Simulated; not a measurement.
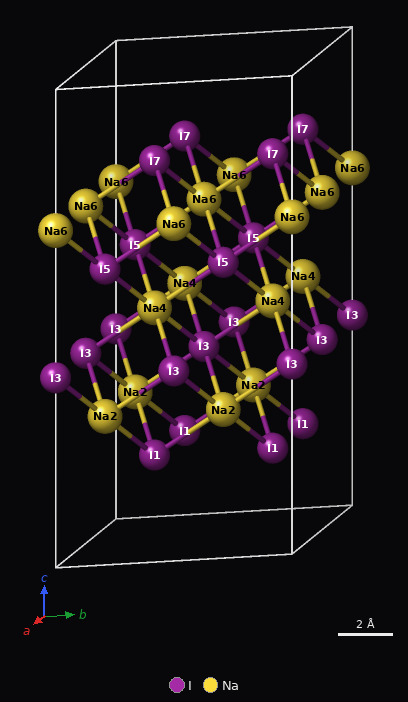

**Figure 1.** The input geometry (ball-and-stick view of the 2 × 2 repeat of the cell, with the vacuum cut short, seen slightly off an axis; atoms are numbered from 1 in the order of the input). An atom can appear more than once, as a periodic image. Near neighbours in the periodic cell (some may lie outside the picture): I has 3 Na at 3.24 Å; Na has 6 I at 3.24 Å; I has 6 Na at 3.24 Å.

## Run report: Na3I4, geometry relaxation (part 1 of 2)

- system: Na3I4 (slab, 7 atoms in the cell)
- method: DFT PBE, scalar-relativistic, plane waves, PAW, no spin polarisation

The structure derives from an entry of the Crystallography Open Database. The input holds or restrains some coordinates. Forces given for the steps count only the free coordinates. It belongs to a series of runs on one base structure; here: clean surface, atoms relaxed. Figures and captions count atoms from 1; the log counts them from 0 in places.

### Input file
```yaml
crystal:
  lattice:
    - [4.57696077, 0.0, 0.0]
    - [-2.28848039, 3.9637643, 0.0]
    - [0.0, 0.0, 28.2112183266]
  atoms:
    - { symbol: I, position: [0.33333333, 0.66666667, 0.3012985792] }
    - { symbol: Na, position: [0.66666667, 0.33333333, 0.3675323896] }
    - { symbol: I, position: [0.0, 0.0, 0.4337661896] }
    - { symbol: Na, position: [0.33333333, 0.66666667, 0.5] }
    - { symbol: I, position: [0.66666667, 0.33333333, 0.5662338104] }
    - { symbol: Na, position: [0.0, 0.0, 0.6324676104] }
    - { symbol: I, position: [0.33333333, 0.66666667, 0.6987014208] }
basis:
  ecutwfc: 420
  fft_grid_basis: typed
kpoints:
  mp_grid: { grid: [9, 9, 1] }
hamiltonian:
  xc: pbe
scf:
  occupations: { method: gaussian, width: 0.05 }
output:
  forces: true
  eigenvalues: true
efield:
  axis: 3
  dipole_correction: true
  ramp_width: 0.04
relax:
  adjacent_minimum: "off"
  f_tol: 0.04
  max_steps: 40
  constraints: [{ sites: [0, 1, 2] }]
```

Run as:
```bash
dft run input.yaml --threads 1 --pin off --max-ram 2211MiB --backend cpu --events-out ev --progress --plain --runs-dir out
```

### Log
```
Engine: dft, x86_64-unknown-linux-gnu
Pseudopotentials: kind: paw
Pseudopotential: I, paw, valence charge 17, recommended cutoff 420 eV (normal), I.paw
Pseudopotential: Na, paw, valence charge 9, recommended cutoff 420 eV (normal), Na.paw
Functional definition: PBE
  parameter kappa = 0.804
  parameter beta = 0.06672455060314922
  exchange = pbe_x(kappa = kappa, mu = beta*pi^2/3)
  correlation = pbe_c(beta = beta)
Crystal: 7 atoms, lattice volume = 511.808 Å³
Basis set: ecut = 420 eV, 10073 PW (Γ), exchange–correlation on 64×64×384 points (8 copies of the dense FFT grid, shifted against one another)
Bands: 57, of which v1, the nominal top of the filled ones, is band 48 counted from 1 (47 counted from 0)
Symmetry: 6 space group operations
k-points: 12 of 81 (time reversal used)
Non-local potential: I, projectors of the file, l = 0: 2, l = 1: 2, l = 2: 2, l = 3: 2
Non-local potential: Na, projectors of the file, l = 0: 3, l = 1: 2, l = 2: 1
PAW form: soft (Blöchl's): semilocal exchange-correlation on the pseudo side does not see the compensation charge
PAW one-centre angular grid: I, 590 points (default); XC on 64 Gauss nodes
PAW one-centre angular grid: Na, 110 points (default); XC on 64 Gauss nodes
Initial density: superposition of atomic densities (neutral atoms: chi_scale 0, normalization atom), corrected by the library's trained network
Initial wavefunctions: pseudopotential atomic-orbital guess
Functional: x = pbe(κ = 0.804, μ = 0.2195149727645171), c = pbe(β = 0.06672455060314922)
SCF iter   1: F=—  HF=-34517.521199 eV  |F-HF|=—  |Δ(HF+E_count)|=         —  Δρ=1.57e-3  dr2=5.21e-2  ethr=1.77e-3  p=0.000 e·Å  D=8.27e-14 V/Å  ΔV_dip=-0.00 eV  dr2_dipole=3.62e-7  V_vac-E_F(+/−)=7.04/7.04 eV  ⟨swp⟩=14.7  Hψ=3873  notcnv=0  defer=4
efield: sawtooth ramp at fractional position 0.9800 (placed from the atoms, in the widest stretch of the axis that holds none; the zero of the levels goes with the place), width 0.0400; the density the first Hamiltonian is built on has a dipole p = 0.000 e·Å; the dipole correction subtracts the counter field D = 8.27e-14 V/Å, which shifts the + side's vacuum level by -0.00 eV against the − side's; the planar-averaged density in the ramp window peaks in size at 8.0e-6 e/Å³
preconditioner: auto → LDOS  [metal: Δε(μ)=0.039 eV  Ē_g=9.559 eV  σ=0.050 eV  W_gap=0.39  n_scr=84 (ndim 8)  ℏωp=9.1 eV  f_vac=0.495  D(μ)=6.65/eV (n_scr^D=12)  β→1.0]
SCF iter   2: F=—  HF=-34517.511154 eV  |F-HF|=—  |Δ(HF+E_count)|=   1.00e-2  Δρ=5.39e-4  dr2=5.62e-3  ethr=5.49e-5  p=-0.000 e·Å  D=-2.36e-5 V/Å  ΔV_dip=0.00 eV  dr2_dipole=2.25e-6  V_vac-E_F(+/−)=7.05/7.05 eV  ⟨swp⟩=2.7  Hψ=1096  notcnv=0  defer=46
SCF iter   3: F=—  HF=-34517.511087 eV  |F-HF|=—  |Δ(HF+E_count)|=   6.70e-5  Δρ=4.50e-4  dr2=1.25e-3  ethr=5.92e-6  p=0.000 e·Å  D=4.89e-6 V/Å  ΔV_dip=-0.00 eV  dr2_dipole=2.15e-7  V_vac-E_F(+/−)=7.05/7.05 eV  ⟨swp⟩=2.0  Hψ=1230  notcnv=0  defer=46
SCF iter   4: F=—  HF=-34517.510765 eV  |F-HF|=—  |Δ(HF+E_count)|=   3.22e-4  Δρ=1.29e-4  dr2=9.48e-5  ethr=1.31e-6  p=0.000 e·Å  D=1.13e-7 V/Å  ΔV_dip=-0.00 eV  dr2_dipole=2.88e-10  V_vac-E_F(+/−)=7.06/7.06 eV  ⟨swp⟩=2.0  Hψ=1178  notcnv=0  defer=46
iter 5 did not close the SCF: its close was put off for the readings that it lacked (scf_convergence_deferred on its scf_iter line)
SCF iter   5: F=-34517.510768 eV  HF=-34517.510765 eV  |F-HF|=2.58e-6  |Δ(HF+E_count)|=   4.50e-7  Δρ=4.02e-5  dr2=1.30e-5  ethr=9.98e-8  p=0.000 e·Å  D=6.78e-7 V/Å  ΔV_dip=-0.00 eV  dr2_dipole=1.09e-8  V_vac-E_F(+/−)=7.06/7.06 eV  ⟨swp⟩=2.0  Hψ=1175  notcnv=0  defer=46
SCF iter   6: F=-34517.510771 eV  HF=-34517.510772 eV  |F-HF|=5.47e-7  |Δ(HF+E_count)|=   6.32e-6  Δρ=2.02e-5  dr2=2.80e-6  ethr=1.37e-8  p=0.000 e·Å  D=2.25e-7 V/Å  ΔV_dip=-0.00 eV  dr2_dipole=8.43e-10  V_vac-E_F(+/−)=7.06/7.06 eV  ⟨swp⟩=14.7  Hψ=3737  notcnv=0
SCF 1 converged in 6 iterations: F = -34517.510771 eV  dr2 = 2.80e-6
  greatest PAW one-centre occupation: 0.999 electrons in one spin orbital (limit 2), on the Na atom at site 1 (counted from 0), in its partial waves of l = 0
relax step   1: F+E_penalty+E_count = -34517.51077122 eV  Δ(F+E_penalty+E_count) = +0.000e0 eV  max|allowed force component| = 6.600e-2 eV/Å  Δτ_max = 0.0000 Å  (6 SCF iters, dr2 threshold 4.00e-5 eV, accepted)
Initial density: handed on by an earlier stage of this run
Initial wavefunctions: those handed on with the density
iter 1 solved again at ethr=2.42e-6 eV; its pass at ethr=3.10e-3 eV (dr2=2.29e-3 eV) is discarded
SCF iter   1: F=—  HF=-34517.514229 eV  |F-HF|=—  |Δ(HF+E_count)|=         —  Δρ=6.91e-4  dr2=2.67e-3  ethr=2.42e-6  p=0.000 e·Å  D=1.12e-6 V/Å  ΔV_dip=-0.00 eV  dr2_dipole=4.54e-4  V_vac-E_F(+/−)=7.06/7.06 eV  ⟨swp⟩=2.9  Hψ=2228  notcnv=0  defer=46
efield: sawtooth ramp at fractional position 0.9800 (handed on by an earlier solve), width 0.0400; the density the first Hamiltonian is built on has a dipole p = 0.000 e·Å; the dipole correction subtracts the counter field D = 1.12e-6 V/Å, which shifts the + side's vacuum level by -0.00 eV against the − side's; the planar-averaged density in the ramp window peaks in size at 4.0e-6 e/Å³
preconditioner: auto → LDOS  [insulator: Δε(μ)=0.065 eV  Ē_g=9.532 eV  σ=0.050 eV  W_gap=0.56  n_scr=84 (ndim 8)  ℏωp=9.1 eV  f_vac=0.491  D(μ)=7.51/eV (n_scr^D=32)  ε∞_Penn≈1.9  β→1.0]
SCF iter   2: F=—  HF=-34517.514461 eV  |F-HF|=—  |Δ(HF+E_count)|=   2.32e-4  Δρ=3.84e-4  dr2=2.15e-3  ethr=2.42e-6  p=0.001 e·Å  D=2.70e-4 V/Å  ΔV_dip=-0.01 eV  dr2_dipole=1.17e-3  V_vac-E_F(+/−)=7.06/7.06 eV  ⟨swp⟩=2.0  Hψ=1172  notcnv=0  defer=46
SCF iter   3: F=—  HF=-34517.514274 eV  |F-HF|=—  |Δ(HF+E_count)|=   1.87e-4  Δρ=1.32e-4  dr2=4.63e-4  ethr=2.26e-6  p=0.000 e·Å  D=4.96e-5 V/Å  ΔV_dip=-0.00 eV  dr2_dipole=2.60e-4  V_vac-E_F(+/−)=7.06/7.06 eV  ⟨swp⟩=2.0  Hψ=1169  notcnv=0  defer=46
SCF iter   4: F=—  HF=-34517.514315 eV  |F-HF|=—  |Δ(HF+E_count)|=   4.15e-5  Δρ=1.02e-4  dr2=5.70e-5  ethr=4.88e-7  p=0.000 e·Å  D=1.27e-4 V/Å  ΔV_dip=-0.00 eV  dr2_dipole=3.27e-8  V_vac-E_F(+/−)=7.06/7.06 eV  ⟨swp⟩=2.0  Hψ=1143  notcnv=0  defer=46
SCF iter   5: F=—  HF=-34517.514486 eV  |F-HF|=—  |Δ(HF+E_count)|=   1.71e-4  Δρ=1.18e-5  dr2=2.92e-6  ethr=6.00e-8  p=0.000 e·Å  D=7.08e-5 V/Å  ΔV_dip=-0.00 eV  dr2_dipole=7.54e-7  V_vac-E_F(+/−)=7.06/7.06 eV  ⟨swp⟩=2.0  Hψ=1148  notcnv=0  defer=46
SCF iter   6: F=—  HF=-34517.514487 eV  |F-HF|=—  |Δ(HF+E_count)|=   8.97e-7  Δρ=5.10e-6  dr2=2.49e-7  ethr=3.07e-9  p=0.000 e·Å  D=7.49e-5 V/Å  ΔV_dip=-0.00 eV  dr2_dipole=1.43e-8  V_vac-E_F(+/−)=7.06/7.06 eV  ⟨swp⟩=2.0  Hψ=1015  notcnv=0  defer=46
SCF iter   7: F=-34517.514487 eV  HF=-34517.514487 eV  |F-HF|=4.73e-10  |Δ(HF+E_count)|=   1.98e-8  Δρ=1.55e-6  dr2=2.69e-8  ethr=1.05e-10  p=0.000 e·Å  D=7.55e-5 V/Å  ΔV_dip=-0.00 eV  dr2_dipole=7.93e-11  V_vac-E_F(+/−)=7.06/7.06 eV  ⟨swp⟩=15.5  Hψ=3201  notcnv=0
SCF 2 converged in 7 iterations: F = -34517.514487 eV  dr2 = 2.69e-8
  greatest PAW one-centre occupation: 0.999 electrons in one spin orbital (limit 2), on the Na atom at site 5 (counted from 0), in its partial waves of l = 0
relax step   2: F+E_penalty+E_count = -34517.51448711 eV  Δ(F+E_penalty+E_count) = -3.716e-3 eV  max|allowed force component| = 3.095e-2 eV/Å  Δτ_max = 0.0785 Å  (7 SCF iters, accepted)
SCF iter   1: F=—  HF=-34517.515166 eV  |F-HF|=—  |Δ(HF+E_count)|=         —  Δρ=5.51e-4  dr2=3.32e-3  ethr=1.83e-5  p=0.000 e·Å  D=7.63e-5 V/Å  ΔV_dip=-0.00 eV  dr2_dipole=1.56e-3  V_vac-E_F(+/−)=7.06/7.06 eV  ⟨swp⟩=5.8  Hψ=1834  notcnv=0  defer=46
efield: sawtooth ramp at fractional position 0.9800 (handed on by an earlier solve), width 0.0400; the density the first Hamiltonian is built on has a dipole p = 0.000 e·Å; the dipole correction subtracts the counter field D = 7.63e-5 V/Å, which shifts the + side's vacuum level by -0.00 eV against the − side's; the planar-averaged density in the ramp window peaks in size at 3.7e-6 e/Å³
preconditioner: auto → LDOS  [insulator: Δε(μ)=0.064 eV  Ē_g=9.521 eV  σ=0.050 eV  W_gap=0.54  n_scr=84 (ndim 8)  ℏωp=9.1 eV  f_vac=0.489  D(μ)=7.55/eV (n_scr^D=32)  ε∞_Penn≈1.9  β→1.0]
SCF iter   2: F=—  HF=-34517.515332 eV  |F-HF|=—  |Δ(HF+E_count)|=   1.67e-4  Δρ=2.97e-4  dr2=1.46e-3  ethr=3.49e-6  p=0.001 e·Å  D=2.51e-4 V/Å  ΔV_dip=-0.01 eV  dr2_dipole=7.92e-4  V_vac-E_F(+/−)=7.06/7.06 eV  ⟨swp⟩=2.0  Hψ=1275  notcnv=0  defer=46
SCF iter   3: F=—  HF=-34517.515310 eV  |F-HF|=—  |Δ(HF+E_count)|=   2.24e-5  Δρ=2.37e-4  dr2=3.62e-4  ethr=1.53e-6  p=0.000 e·Å  D=6.10e-6 V/Å  ΔV_dip=-0.00 eV  dr2_dipole=2.67e-5  V_vac-E_F(+/−)=7.06/7.06 eV  ⟨swp⟩=2.0  Hψ=1146  notcnv=0  defer=46
SCF iter   4: F=—  HF=-34517.515229 eV  |F-HF|=—  |Δ(HF+E_count)|=   8.06e-5  Δρ=3.67e-5  dr2=1.01e-5  ethr=3.81e-7  p=0.000 e·Å  D=1.37e-4 V/Å  ΔV_dip=-0.00 eV  dr2_dipole=1.50e-7  V_vac-E_F(+/−)=7.06/7.06 eV  ⟨swp⟩=2.0  Hψ=1147  notcnv=0  defer=46
SCF iter   5: F=—  HF=-34517.515388 eV  |F-HF|=—  |Δ(HF+E_count)|=   1.58e-4  Δρ=1.31e-5  dr2=3.14e-6  ethr=1.06e-8  p=0.000 e·Å  D=1.28e-4 V/Å  ΔV_dip=-0.00 eV  dr2_dipole=5.80e-7  V_vac-E_F(+/−)=7.06/7.06 eV  ⟨swp⟩=2.0  Hψ=991  notcnv=0  defer=46
SCF iter   6: F=—  HF=-34517.515388 eV  |F-HF|=—  |Δ(HF+E_count)|=   5.44e-7  Δρ=5.47e-6  dr2=4.07e-7  ethr=3.30e-9  p=0.000 e·Å  D=1.29e-4 V/Å  ΔV_dip=-0.00 eV  dr2_dipole=2.65e-8  V_vac-E_F(+/−)=7.06/7.06 eV  ⟨swp⟩=2.0  Hψ=974  notcnv=0  defer=46
SCF iter   7: F=-34517.515388 eV  HF=-34517.515388 eV  |F-HF|=1.50e-8  |Δ(HF+E_count)|=   6.87e-8  Δρ=1.04e-6  dr2=1.32e-8  ethr=1.05e-10  p=0.000 e·Å  D=1.34e-4 V/Å  ΔV_dip=-0.00 eV  dr2_dipole=3.14e-9  V_vac-E_F(+/−)=7.06/7.06 eV  ⟨swp⟩=14.9  Hψ=3186  notcnv=0
SCF 3 converged in 7 iterations: F = -34517.515388 eV  dr2 = 1.32e-8
relax step   3: F+E_penalty+E_count = -34517.51538840 eV  Δ(F+E_penalty+E_count) = -9.013e-4 eV  max|allowed force component| = 9.595e-3 eV/Å  Δτ_max = 0.0591 Å  (7 SCF iters, accepted)
```

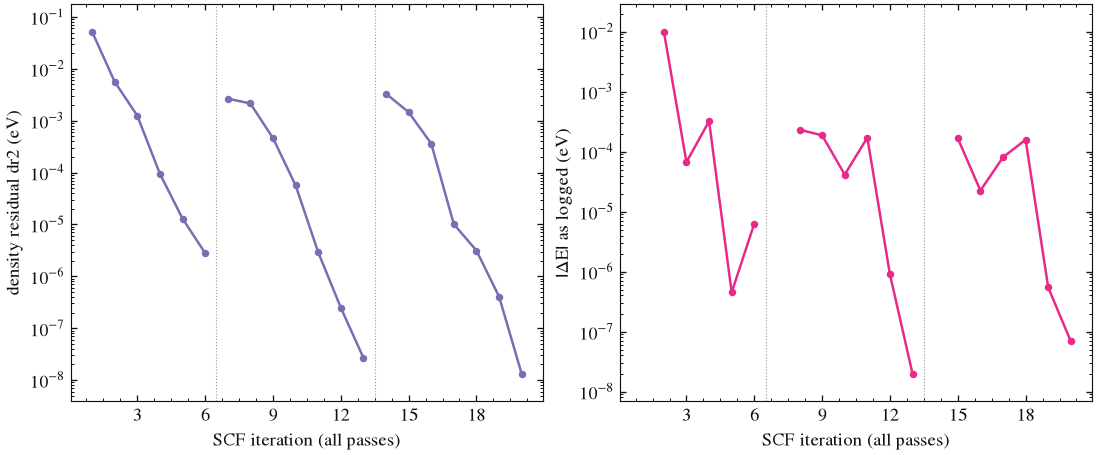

**Figure 2.** Convergence of the self-consistent field: density residual dr2 and size of the energy change against the SCF iteration. The dotted lines part the SCF passes of the relaxation: geometry steps, rejected trials and re-solves on a re-selected basis. The passes take 6, 7 and 7 iterations.

Run time: the PBE relaxation behind this (7 atoms in its input) took 51 s (wall time) on one thread of Intel Xeon 6975P-C (Granite Rapids). The host was shared, so the time is rough. The program was a development build.
